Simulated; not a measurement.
**Molecular dynamics, with input and output: C2H7AlCl2O (part 1 of 4)**

System: C2H7AlCl2O, SMILES C[OH+][Al-]([CH3])([Cl])[Cl].
Method: RKS r2SCAN/def2-SVP.

The geometry comes from this level: PBE0-D4/def2-TZVP.

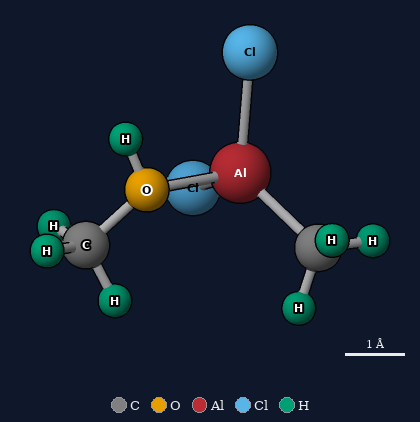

**Figure 1.** The starting structure (ball-and-stick view, seen at a tilt). Sticks mark near contacts.

**Input**
```yaml
crystal:
  periodic: [false, false, false]
  atoms:
    - {symbol: C, position_ang: [0.281189, 0.455364, 1.925638]}
    - {symbol: O, position_ang: [0.810423, 0.539481, 0.591595]}
    - {symbol: Al, position_ang: [-0.262388, 0.411095, -1.028196]}
    - {symbol: C, position_ang: [-0.397451, -1.470576, -1.468900]}
    - {symbol: Cl, position_ang: [1.068091, 1.665284, -2.139953]}
    - {symbol: Cl, position_ang: [-2.042306, 1.400063, -0.393012]}
    - {symbol: H, position_ang: [1.107598, 0.358532, 2.628760]}
    - {symbol: H, position_ang: [-0.336708, -0.438776, 1.958384]}
    - {symbol: H, position_ang: [-0.331017, 1.329050, 2.146706]}
    - {symbol: H, position_ang: [1.418066, 1.284025, 0.491369]}
    - {symbol: H, position_ang: [-0.979882, -1.612062, -2.383823]}
    - {symbol: H, position_ang: [-0.901561, -2.037718, -0.680485]}
    - {symbol: H, position_ang: [0.586345, -1.918362, -1.633384]}
basis:
  gaussian: {orbitals: def2-SVP}
hamiltonian: {xc: {name: r2SCAN}}
md: {timestep: 1 fs, n_steps: 50, ensemble: nvt_langevin, temperature: 700, initial_velocities: maxwell_boltzmann, friction: 0.01, seed: 527}
```

Launched with:
```bash
dft run in.yaml --threads 4 --pin off --events-out ev --progress --plain --max-ram 11315MiB
```

**Output**
```
Functional definition: r2SCAN
  name "r2SCAN"
  cite "Furness, Kaplan, Ning, Perdew & Sun, J. Phys. Chem. Lett. 11, 8208 (2020) doi:10.1021/acs.jpclett.0c02405"
  cite "Furness, Kaplan, Ning, Perdew & Sun, J. Phys. Chem. Lett. 11, 9248 (2020) doi:10.1021/acs.jpclett.0c03077"
  parent r2scan
  parameter k0 = 0.174
  parameter k1 = 0.065
  parameter a1 = 4.9479
  exchange = r2scan_x(k0 = k0, k1 = k1, a1 = a1)
  correlation = r2scan_c
1448 factors; their error is unknown
mean field evaluation 1: about -35855.3990 eV, gradient 6.4e1 eV
mean field evaluation 2: about -35848.1381 eV, gradient 8.1e1 eV
mean field evaluation 4: about -35864.8810 eV, gradient 4.4e0 eV
mean field evaluation 8: about -35864.9205 eV, gradient 9.6e-2 eV
mean field evaluation 16: about -35864.8499 eV, gradient 2.4e-5 eV
mean field -35864.84987793 eV, -1318.0089229456 hartree, gradient 6.6e-6 eV, S^2 0.000000; 0 other end points of the search recorded, 0 dependent functions left out
the calculation of the forces begins
reference -35864.84988923 eV, -1318.0089233609 hartree; 37, 37 occupied and 94, 94 virtual orbitals, 1448 factors
md step     0: t =     0.00 fs  T =   646.2 K  F+E_penalty+E_count = -35864.84987793 eV  E_kin = 1.085784 eV  (28 SCF iters)
these checks for a lower state are left out or cut short: starts, cluster_reference, orbital_swaps, neighbouring_geometries, increment
1448 factors; their error is unknown
mean field -35864.74247072 eV, -1318.0049758032 hartree, gradient 2.3e-5 eV, S^2 0.000000; 0 other end points of the search recorded, 0 dependent functions left out
the calculation of the forces begins
reference -35864.74248205 eV, -1318.0049762196 hartree; 37, 37 occupied and 94, 94 virtual orbitals, 1448 factors
md step     1: t =     1.00 fs  T =   622.5 K  F+E_penalty+E_count = -35864.74247072 eV  E_kin = 1.046107 eV  (31 SCF iters)
[... from here on the SCF iterations and repeated set-up lines of each step are left out, up to the last step ...]
md step     2: t =     2.00 fs  T =   566.2 K  F+E_penalty+E_count = -35864.54929317 eV  E_kin = 0.951379 eV  (30 SCF iters)
md step     3: t =     3.00 fs  T =   505.4 K  F+E_penalty+E_count = -35864.47281224 eV  E_kin = 0.849328 eV  (30 SCF iters)
md step     4: t =     4.00 fs  T =   528.0 K  F+E_penalty+E_count = -35864.47703230 eV  E_kin = 0.887174 eV  (31 SCF iters)
md step     5: t =     5.00 fs  T =   491.7 K  F+E_penalty+E_count = -35864.46425988 eV  E_kin = 0.826290 eV  (31 SCF iters)
md step     6: t =     6.00 fs  T =   459.0 K  F+E_penalty+E_count = -35864.40902761 eV  E_kin = 0.771302 eV  (31 SCF iters)
md step     7: t =     7.00 fs  T =   420.9 K  F+E_penalty+E_count = -35864.31902046 eV  E_kin = 0.707247 eV  (30 SCF iters)
md step     8: t =     8.00 fs  T =   376.6 K  F+E_penalty+E_count = -35864.27401744 eV  E_kin = 0.632896 eV  (30 SCF iters)
md step     9: t =     9.00 fs  T =   351.1 K  F+E_penalty+E_count = -35864.32514242 eV  E_kin = 0.590053 eV  (30 SCF iters)
md step    10: t =    10.00 fs  T =   393.1 K  F+E_penalty+E_count = -35864.34904676 eV  E_kin = 0.660575 eV  (30 SCF iters)
md step    11: t =    11.00 fs  T =   369.4 K  F+E_penalty+E_count = -35864.32746034 eV  E_kin = 0.620665 eV  (30 SCF iters)
md step    12: t =    12.00 fs  T =   394.8 K  F+E_penalty+E_count = -35864.32927883 eV  E_kin = 0.663483 eV  (30 SCF iters)
md step    13: t =    13.00 fs  T =   381.6 K  F+E_penalty+E_count = -35864.25493793 eV  E_kin = 0.641221 eV  (30 SCF iters)
md step    14: t =    14.00 fs  T =   344.4 K  F+E_penalty+E_count = -35864.13380649 eV  E_kin = 0.578720 eV  (30 SCF iters)
md step    15: t =    15.00 fs  T =   328.1 K  F+E_penalty+E_count = -35864.09595265 eV  E_kin = 0.551380 eV  (31 SCF iters)
md step    16: t =    16.00 fs  T =   375.8 K  F+E_penalty+E_count = -35864.18222027 eV  E_kin = 0.631472 eV  (30 SCF iters)
md step    17: t =    17.00 fs  T =   431.7 K  F+E_penalty+E_count = -35864.26014085 eV  E_kin = 0.725380 eV  (30 SCF iters)
md step    18: t =    18.00 fs  T =   395.4 K  F+E_penalty+E_count = -35864.19757097 eV  E_kin = 0.664430 eV  (28 SCF iters)
md step    19: t =    19.00 fs  T =   372.4 K  F+E_penalty+E_count = -35864.07422882 eV  E_kin = 0.625777 eV  (30 SCF iters)
md step    20: t =    20.00 fs  T =   404.3 K  F+E_penalty+E_count = -35864.12504448 eV  E_kin = 0.679462 eV  (30 SCF iters)
md step    21: t =    21.00 fs  T =   533.0 K  F+E_penalty+E_count = -35864.32143019 eV  E_kin = 0.895560 eV  (29 SCF iters)
md step    22: t =    22.00 fs  T =   560.4 K  F+E_penalty+E_count = -35864.34730982 eV  E_kin = 0.941724 eV  (30 SCF iters)
md step    23: t =    23.00 fs  T =   485.1 K  F+E_penalty+E_count = -35864.18839398 eV  E_kin = 0.815145 eV  (30 SCF iters)
md step    24: t =    24.00 fs  T =   460.9 K  F+E_penalty+E_count = -35864.07124932 eV  E_kin = 0.774535 eV  (30 SCF iters)
md step    25: t =    25.00 fs  T =   516.9 K  F+E_penalty+E_count = -35864.11229171 eV  E_kin = 0.868609 eV  (30 SCF iters)
md step    26: t =    26.00 fs  T =   544.0 K  F+E_penalty+E_count = -35864.23821489 eV  E_kin = 0.914078 eV  (30 SCF iters)
md step    27: t =    27.00 fs  T =   609.0 K  F+E_penalty+E_count = -35864.28620588 eV  E_kin = 1.023394 eV  (31 SCF iters)
md step    28: t =    28.00 fs  T =   530.9 K  F+E_penalty+E_count = -35864.12907608 eV  E_kin = 0.892193 eV  (30 SCF iters)
md step    29: t =    29.00 fs  T =   486.4 K  F+E_penalty+E_count = -35864.03840143 eV  E_kin = 0.817286 eV  (31 SCF iters)
md step    30: t =    30.00 fs  T =   576.1 K  F+E_penalty+E_count = -35864.16523039 eV  E_kin = 0.968136 eV  (30 SCF iters)
md step    31: t =    31.00 fs  T =   624.4 K  F+E_penalty+E_count = -35864.23102244 eV  E_kin = 1.049226 eV  (29 SCF iters)
md step    32: t =    32.00 fs  T =   561.9 K  F+E_penalty+E_count = -35864.16157259 eV  E_kin = 0.944207 eV  (30 SCF iters)
md step    33: t =    33.00 fs  T =   501.5 K  F+E_penalty+E_count = -35864.07273728 eV  E_kin = 0.842641 eV  (30 SCF iters)
md step    34: t =    34.00 fs  T =   502.4 K  F+E_penalty+E_count = -35864.03021128 eV  E_kin = 0.844188 eV  (31 SCF iters)
md step    35: t =    35.00 fs  T =   474.6 K  F+E_penalty+E_count = -35863.98121827 eV  E_kin = 0.797454 eV  (31 SCF iters)
md step    36: t =    36.00 fs  T =   378.5 K  F+E_penalty+E_count = -35863.89688864 eV  E_kin = 0.636010 eV  (31 SCF iters)
md step    37: t =    37.00 fs  T =   369.9 K  F+E_penalty+E_count = -35863.94406098 eV  E_kin = 0.621490 eV  (31 SCF iters)
md step    38: t =    38.00 fs  T =   443.0 K  F+E_penalty+E_count = -35864.09871080 eV  E_kin = 0.744350 eV  (30 SCF iters)
md step    39: t =    39.00 fs  T =   480.3 K  F+E_penalty+E_count = -35864.15621945 eV  E_kin = 0.807134 eV  (30 SCF iters)
md step    40: t =    40.00 fs  T =   538.0 K  F+E_penalty+E_count = -35864.12786868 eV  E_kin = 0.904077 eV  (31 SCF iters)
md step    41: t =    41.00 fs  T =   536.3 K  F+E_penalty+E_count = -35864.15920221 eV  E_kin = 0.901112 eV  (31 SCF iters)
md step    42: t =    42.00 fs  T =   597.3 K  F+E_penalty+E_count = -35864.29595558 eV  E_kin = 1.003709 eV  (32 SCF iters)
md step    43: t =    43.00 fs  T =   667.1 K  F+E_penalty+E_count = -35864.42949015 eV  E_kin = 1.120922 eV  (31 SCF iters)
md step    44: t =    44.00 fs  T =   634.4 K  F+E_penalty+E_count = -35864.43253663 eV  E_kin = 1.066023 eV  (32 SCF iters)
md step    45: t =    45.00 fs  T =   611.0 K  F+E_penalty+E_count = -35864.36107897 eV  E_kin = 1.026786 eV  (31 SCF iters)
md step    46: t =    46.00 fs  T =   603.4 K  F+E_penalty+E_count = -35864.37367152 eV  E_kin = 1.013915 eV  (32 SCF iters)
md step    47: t =    47.00 fs  T =   595.0 K  F+E_penalty+E_count = -35864.43734461 eV  E_kin = 0.999813 eV  (32 SCF iters)
md step    48: t =    48.00 fs  T =   653.3 K  F+E_penalty+E_count = -35864.43653923 eV  E_kin = 1.097871 eV  (31 SCF iters)
md step    49: t =    49.00 fs  T =   576.0 K  F+E_penalty+E_count = -35864.36836834 eV  E_kin = 0.967922 eV  (31 SCF iters)
these checks for a lower state are left out or cut short: starts, cluster_reference, orbital_swaps, neighbouring_geometries, increment
1448 factors; their error is unknown
mean field -35864.29122794 eV, -1317.9883929371 hartree, gradient 2.6e-5 eV, S^2 0.000000; 0 other end points of the search recorded, 0 dependent functions left out
the calculation of the forces begins
reference -35864.29123947 eV, -1317.9883933609 hartree; 37, 37 occupied and 94, 94 virtual orbitals, 1448 factors
1448 factors; their error is unknown
mean field evaluation 416: about -35864.3611 eV, gradient 3.3e-1 eV
mean field -35864.29122794 eV, -1317.9883929371 hartree, gradient 2.6e-5 eV, S^2 0.000000; 1 other end points of the search recorded, 0 dependent functions left out
the calculation of the forces begins
reference -35864.29123947 eV, -1317.9883933609 hartree; 37, 37 occupied and 94, 94 virtual orbitals, 1448 factors
md step    50: t =    50.00 fs  T =   530.9 K  F+E_penalty+E_count = -35864.29122794 eV  E_kin = 0.892163 eV  (31 SCF iters)
```

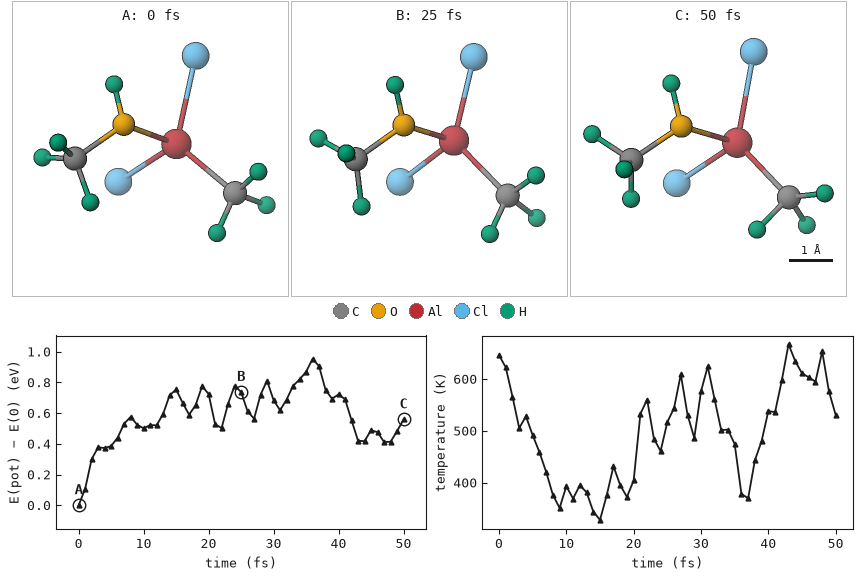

**Figure 2.** Frames of the molecular dynamics (ball-and-stick, seen at a tilt) above the curves, on which the letters mark them. The trajectory kept here has 51 frames over 50 fs. The temperature starts at 646 K, ranges from 328 to 667 K and averages 544 K over the second half. The potential energy ends 0.559 eV above its first value. After an unweighted best fit of the last frame on the first, the root-mean-square displacement is 0.38 Å, and H8 has moved furthest (0.65 Å).

```
Total energy: -35864.29123947 eV, -1317.9883933609 hartree
Atom 0 at     0.418449     0.331292     1.831694 Å, force     2.728794     1.711463     1.728692 eV/Å
Atom 1 at     0.907792     0.368264     0.487873 Å, force     0.887070     1.647237    -1.098490 eV/Å
Atom 2 at    -0.314550     0.318515    -1.182404 Å, force     0.442797     0.441140     0.332151 eV/Å
Atom 3 at    -0.520504    -1.582684    -1.443733 Å, force     0.138841    -1.497091     1.282262 eV/Å
Atom 4 at     0.915252     1.711498    -2.355338 Å, force    -0.384577    -0.532653     0.539857 eV/Å
Atom 5 at    -2.093048     1.240600    -0.313037 Å, force     0.511285    -0.227997    -0.274874 eV/Å
Atom 6 at     1.008877    -0.335132     2.519080 Å, force    -0.109752     0.137645    -0.916476 eV/Å
Atom 7 at    -0.585462     0.052394     1.887456 Å, force    -2.086881    -0.528260    -0.357649 eV/Å
Atom 8 at     0.537636     1.364237     2.281115 Å, force    -0.404455    -0.846548    -0.392217 eV/Å
Atom 9 at     1.518109     1.182244     0.332573 Å, force    -1.298647    -1.904671     0.415711 eV/Å
Atom 10 at    -1.465138    -1.784446    -1.929995 Å, force    -0.744660     0.055723    -0.678514 eV/Å
Atom 11 at    -0.808311    -1.929917    -0.382580 Å, force     0.546123     0.342696    -0.923433 eV/Å
Atom 12 at     0.166607    -2.396306    -1.837510 Å, force    -0.225938     1.201317     0.342978 eV/Å
Dipole moment:     0.498852    -0.243328     0.889477 e Å
```

**Trajectory as extended XYZ (Å, eV, eV/Å), 51 frames, from step=0 to step=50**
```
13
Properties=species:S:1:pos:R:3:forces:R:3 step=0 time_fs=0.0 energy=-35864.84988 temperature=646.2
C     0.2812    0.4554    1.9256    0.0919   0.0360  -0.1272
O     0.8104    0.5395    0.5916   -0.1361  -0.2184  -0.0005
Al   -0.2624    0.4111   -1.0282   -0.0499  -0.1699  -0.1481
C    -0.3975   -1.4706   -1.4689    0.0409   0.3391   0.1120
Cl    1.0681    1.6653   -2.1400    0.1216   0.1108  -0.0710
Cl   -2.0423    1.4001   -0.3930   -0.1332   0.0921   0.0892
H     1.1076    0.3585    2.6288    0.2251  -0.0419   0.2147
H    -0.3367   -0.4388    1.9584   -0.1767  -0.2670   0.0216
H    -0.3310    1.3291    2.1467   -0.2029   0.2596   0.0795
H     1.4181    1.2840    0.4914    0.2522   0.2656  -0.0609
H    -0.9799   -1.6121   -2.3838   -0.1634  -0.0588  -0.2604
H    -0.9016   -2.0377   -0.6805   -0.1437  -0.1915   0.2073
H     0.5863   -1.9184   -1.6334    0.2742  -0.1558  -0.0563
13
Properties=species:S:1:pos:R:3:forces:R:3 step=1 time_fs=1.0 energy=-35864.74247 temperature=622.5
C     0.2846    0.4548    1.9213   -0.4414  -0.9053   0.2660
O     0.8141    0.5344    0.5818   -1.7915  -1.9063   0.5858
Al   -0.2654    0.4160   -1.0215    0.0989  -0.2790  -0.4145
C    -0.3981   -1.4664   -1.4690   -0.2744   0.3404  -1.0318
Cl    1.0642    1.6692   -2.1409    0.1040   0.0954  -0.0476
Cl   -2.0353    1.3959   -0.3913   -0.3024   0.1771   0.1565
H     1.1188    0.3302    2.6362   -0.1593   0.0087  -0.1847
H    -0.3676   -0.4665    1.9431    0.5879   0.8352   0.0204
H    -0.3275    1.3360    2.1761    0.0833  -0.0528  -0.1714
H     1.4208    1.2266    0.4838    1.8452   2.0724  -0.2718
H    -1.0428   -1.6182   -2.3842    0.6364   0.1232   0.5243
H    -0.9151   -2.0073   -0.6904   -0.3210  -0.4790   0.6873
H     0.5841   -1.9411   -1.6274   -0.0658  -0.0300  -0.1184
13
Properties=species:S:1:pos:R:3:forces:R:3 step=2 time_fs=2.0 energy=-35864.54929 temperature=566.2
C     0.2884    0.4553    1.9179   -0.7344  -1.5972   0.6317
O     0.8166    0.5283    0.5721   -2.5340  -2.4122   1.0319
Al   -0.2677    0.4211   -1.0146    0.2581  -0.4072  -0.6827
C    -0.3994   -1.4632   -1.4712   -0.5356   0.2848  -1.6242
Cl    1.0608    1.6728   -2.1424    0.0922   0.0869  -0.0262
Cl   -2.0281    1.3909   -0.3889   -0.4852   0.2701   0.2258
H     1.1305    0.3014    2.6449   -0.5264   0.0829  -0.5796
H    -0.3946   -0.4889    1.9266    1.1204   1.5902   0.0630
H    -0.3204    1.3431    2.2078    0.3086  -0.3073  -0.4214
H     1.4399    1.1880    0.4776    2.5566   2.6978  -0.3676
H    -1.1003   -1.6222   -2.3806    1.2508   0.2318   0.9817
H    -0.9287   -1.9783   -0.6920   -0.4021  -0.6190   0.9518
H     0.5809   -1.9648   -1.6178   -0.3689   0.0983  -0.1843
13
Properties=species:S:1:pos:R:3:forces:R:3 step=3 time_fs=3.0 energy=-35864.47281 temperature=505.4
C     0.2913    0.4557    1.9141   -0.7847  -1.9399   0.8747
O     0.8182    0.5212    0.5629   -1.5617  -1.2021   1.1758
Al   -0.2696    0.4264   -1.0084    0.4346  -0.5621  -0.9271
C    -0.4009   -1.4606   -1.4755   -0.8228   0.1210  -1.5720
Cl    1.0572    1.6758   -2.1440    0.0971   0.0977  -0.0179
Cl   -2.0206    1.3850   -0.3860   -0.6838   0.3716   0.2973
H     1.1394    0.2763    2.6486   -0.7740   0.1455  -0.8460
H    -0.4117   -0.4971    1.9099    1.3504   1.9149   0.1288
H    -0.3089    1.3491    2.2353    0.4384  -0.4631  -0.6261
H     1.4790    1.1750    0.4703    1.5722   1.5863  -0.2495
H    -1.1456   -1.6260   -2.3688    1.6108   0.2736   1.1210
H    -0.9447   -1.9498   -0.6820   -0.2683  -0.5491   0.8718
H     0.5764   -1.9873   -1.6082   -0.6081   0.2055  -0.2308
13
Properties=species:S:1:pos:R:3:forces:R:3 step=4 time_fs=4.0 energy=-35864.47703 temperature=528.0
C     0.2935    0.4550    1.9095   -0.6279  -1.9988   0.8943
O     0.8191    0.5134    0.5547    0.2605   0.5976   1.1312
Al   -0.2712    0.4319   -1.0035    0.6080  -0.7296  -1.1167
C    -0.4022   -1.4578   -1.4814   -1.2186  -0.0744  -0.9016
Cl    1.0527    1.6782   -2.1453    0.1263   0.1313  -0.0301
Cl   -2.0134    1.3791   -0.3831   -0.8837   0.4733   0.3674
H     1.1402    0.2534    2.6432   -0.7922   0.1727  -0.8952
H    -0.4141   -0.4869    1.8939    1.2583   1.8144   0.1886
H    -0.2910    1.3497    2.2541    0.4175  -0.4197  -0.7258
H     1.5348    1.1764    0.4603   -0.2476  -0.1470  -0.0562
H    -1.1755   -1.6268   -2.3458    1.6916   0.2505   0.9600
H    -0.9645   -1.9240   -0.6615    0.1078  -0.2998   0.4424
H     0.5686   -2.0034   -1.6023   -0.7003   0.2295  -0.2583
13
Properties=species:S:1:pos:R:3:forces:R:3 step=5 time_fs=5.0 energy=-35864.46426 temperature=491.7
C     0.2948    0.4526    1.9053   -0.1133  -1.6915   0.7433
O     0.8190    0.5070    0.5486    1.6834   1.8008   1.0408
Al   -0.2721    0.4377   -0.9990    0.7696  -0.9210  -1.2728
C    -0.4042   -1.4549   -1.4885   -1.5043  -0.1473   0.1526
Cl    1.0477    1.6797   -2.1463    0.1715   0.1779  -0.0544
Cl   -2.0068    1.3733   -0.3808   -1.0830   0.5752   0.4393
H     1.1357    0.2324    2.6305   -0.6466   0.1742  -0.7801
H    -0.3975   -0.4584    1.8812    0.7485   1.1915   0.2195
H    -0.2707    1.3422    2.2657    0.2738  -0.1705  -0.7121
H     1.5906    1.1760    0.4486   -1.6601  -1.3064   0.0891
H    -1.1897   -1.6257   -2.3115    1.4452   0.1711   0.4876
H    -0.9857   -1.9014   -0.6369    0.5598  -0.0305  -0.0896
H     0.5553   -2.0148   -1.6022   -0.6446   0.1765  -0.2632
13
Properties=species:S:1:pos:R:3:forces:R:3 step=6 time_fs=6.0 energy=-35864.40903 temperature=459.0
C     0.2969    0.4485    1.9012    0.7068  -0.8605   0.5172
O     0.8196    0.5021    0.5444    2.3610   2.2499   0.9398
Al   -0.2719    0.4433   -0.9948    0.9151  -1.1255  -1.4231
C    -0.4072   -1.4525   -1.4951   -1.4035  -0.0253   1.3023
Cl    1.0427    1.6804   -2.1470    0.2208   0.2279  -0.0828
Cl   -2.0003    1.3676   -0.3791   -1.2738   0.6725   0.5140
H     1.1297    0.2129    2.6128   -0.4013   0.1498  -0.5492
H    -0.3743   -0.4161    1.8729   -0.1651  -0.0026   0.1943
H    -0.2538    1.3294    2.2698    0.1220   0.1821  -0.6213
H     1.6296    1.1645    0.4382   -2.3234  -1.7325   0.1733
H    -1.1928   -1.6282   -2.2694    0.8599   0.0456  -0.2488
H    -1.0004   -1.8774   -0.6120    0.8983   0.1206  -0.4758
H     0.5384   -2.0250   -1.6076   -0.5168   0.0981  -0.2398
13
Properties=species:S:1:pos:R:3:forces:R:3 step=7 time_fs=7.0 energy=-35864.31902 temperature=420.9
C     0.2997    0.4436    1.8967    1.5388   0.3881   0.1775
O     0.8224    0.4988    0.5400    2.3628   2.1457   0.8946
Al   -0.2713    0.4485   -0.9912    1.0331  -1.3282  -1.5830
C    -0.4119   -1.4506   -1.5011   -0.8988   0.2432   2.3196
Cl    1.0373    1.6804   -2.1480    0.2684   0.2795  -0.1157
Cl   -1.9946    1.3621   -0.3775   -1.4431   0.7580   0.5876
H     1.1188    0.1940    2.5906    0.0102   0.0551  -0.1704
H    -0.3584   -0.3715    1.8639   -1.3056  -1.4692   0.1296
H    -0.2387    1.3189    2.2702    0.0316   0.4828  -0.5309
H     1.6460    1.1386    0.4295   -2.3195  -1.6200   0.2092
H    -1.1920   -1.6346   -2.2297    0.0625  -0.1161  -1.0617
H    -1.0013   -1.8515   -0.5909    1.0276   0.1391  -0.6438
H     0.5186   -2.0372   -1.6157   -0.3680   0.0420  -0.2126
```

Timing: a run of the calculation behind this (13 atoms in its input) needed 58 s (wall time) on 4 threads of AMD EPYC 9R45. The host was shared, so the time is rough. The program was a development build.
